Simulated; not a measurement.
# AlN: how the Seebeck coefficient falls with doping

AlN, hexagonal, space group P6₃mc (No. 186); a = 3.113 Å and c = 4.981 Å. Bands from Quantum ESPRESSO (PBEsol, 18 × 18 × 10 k-points) were interpolated to a fine mesh. The curves assume rigid bands and one relaxation time τ for all carriers.

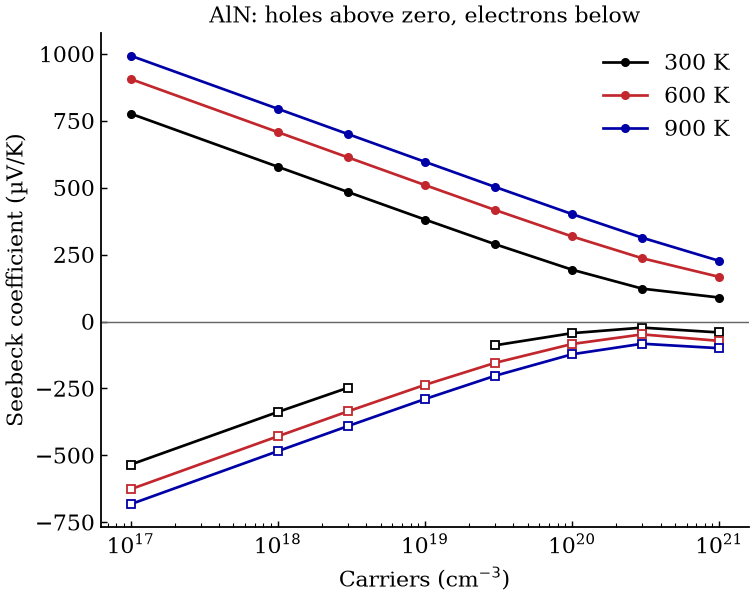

At 300 K and 10²⁰ carriers per cm³, S is 194 µV/K for holes and −43 µV/K for electrons. The larger value goes with the band edge that holds more states: the density-of-states masses at 300 K are 1.8 m_e for holes and 0.30 m_e for electrons, all valleys counted. Between 10¹⁸ and 10¹⁹ cm⁻³ |S| of holes falls by 197 µV/K, close to (k_B/e) ln 10 = 198 µV/K, the step per tenfold doping when carriers are few enough for Boltzmann statistics. From 10²⁰ to 10²¹ cm⁻³ |S| of holes falls by only 104 µV/K; at the heavier doping the Fermi level lies 0.16 eV inside the band. At every doping shown |S| is larger at 900 K than at 300 K. Points that the mesh of k-points doesn't resolve are missing.

Unless a measurement is named, the values are calculated.

Wall times in the study that this comes from, which may hold more runs than are used here (Quantum ESPRESSO's pw.x, PBEsol, AlN, 4 atoms, cutoff 84 Ry), all on 8 MPI ranks of AMD EPYC 7R43 (Zen 3), shared host:

| run | k-mesh | dense mesh | runs | wall time |
| --- | --- | --- | --- | --- |
| SCF | 9×9×6 | – | 1 | 11 s |
| states at fixed density | 18×18×10 | 18×18×10 | 1 | 22 s |
| bands at fixed density | – | – | 3 | 3.9 to 23 s each |

Each time is that of one step. Some steps read the files of earlier runs, which need not all be listed here.

[This study's Quantum ESPRESSO runs used version 7.5.]
